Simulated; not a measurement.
## ScAl (Pm-3m): heat capacity C_V against temperature, fitted and tested on a withheld row

System: ScAl (Pm-3m), 1 Sc and 1 Al in the cell. Cell as run: a = 3.344, b = 3.344, c = 3.344 Å, angles 90.0, 90.0, 90.0°, 2 atoms. From the study “Lattice dynamics of ScAl (Pm-3m)”.

Method: DFT PBEsol, scalar-relativistic, plane waves, PAW; PAW set soft_1. Settings shared by all rows: cutoff 420 eV, 12×12×12 k-mesh, 4×4×4 q-mesh, Methfessel-Paxton occupations, smearing width 0.2 eV, PAW set soft 1. These are harmonic frequencies at zero temperature: anharmonic shifts, linewidths and thermal expansion are left out.

Harmonic thermodynamic functions per atom, from the density of states. Interpolated from a 4×4×4 q mesh.

The table, with one value held back:

```csv
temperature (K),heat capacity C_V (J/mol-atom/K)
0,0.00
50,4.14
100,12.11
200,20.04
300,22.54
400,23.54
500,24.03
600,24.30
700,24.47
800,24.58
900,24.65
1000,?
```

Q: What heat capacity C_V should the row at temperature = 1000 K hold? Fit a suitable law to the other rows.

**Law.** At high temperature the harmonic heat capacity approaches 3R as C_V = 3R (1 − Θ²/20T² + b/T⁴), a parabola in 1/T², with Θ the second-moment Debye temperature. Only rows above 0.85 × 3R are used. In symbols, C_V = c0 + c1 w + c2 w², w = 10⁴/T², with heat capacity C_V in J/mol-atom/K.

**Fit.** Least squares on 7 rows gives c0 = 24.9389, c1 = -23.3867 and c2 = 16.1592.

| temperature (K) | w | computed | fit | computed − fit |
| --- | --- | --- | --- | --- |
| 300 | 0.11111 | 22.54 | 22.540 | 0.000 |
| 400 | 0.0625 | 23.54 | 23.540 | 0.000 |
| 500 | 0.04 | 24.03 | 24.029 | 0.001 |
| 600 | 0.027778 | 24.30 | 24.302 | -0.002 |
| 700 | 0.020408 | 24.47 | 24.468 | 0.002 |
| 800 | 0.015625 | 24.58 | 24.577 | 0.003 |
| 900 | 0.012346 | 24.65 | 24.653 | -0.003 |

The intercept, 24.94, stands against 3R = 24.94 J/(mol K). From the linear term, Θ = √(−20 × 10⁴ c1 / c0) = 433 K.

**Prediction.** At temperature = 1000 K, w = 0.01, so the law predicts 24.707 J/mol-atom/K. The computed value is 24.71 J/mol-atom/K, within one unit of its last digit of the prediction. The row lies beyond the fitted rows, so this is an extrapolation. The miss is of the size of the rounding of the printed values.

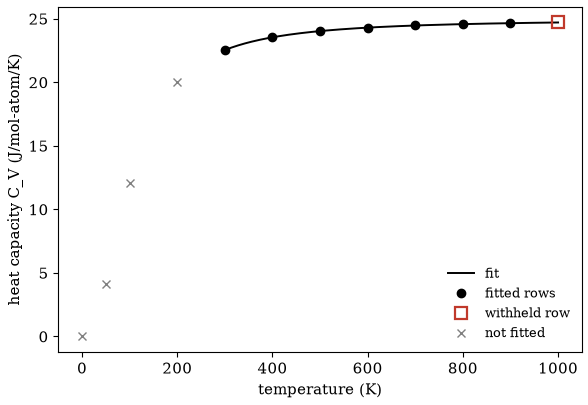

The rows, the fitted law and the withheld row.

Run time: 2.4 min on 4 threads of Arm Neoverse V2, shared host (DFPT phonons, PBEsol, ScAl, 2 atoms, k-mesh 12×12×12, cutoff 420 eV, q-mesh 4×4×4).

[Logs are printed without paths, hosts, clocks, repeated set-up lines and the standing remarks that a program may print on its own settings, such as how far it seeks lower states.]

[Hosts, paths, dates, database ids (printed as entryN), source tags and the programs' standing remarks are cut or masked in the printed files.]
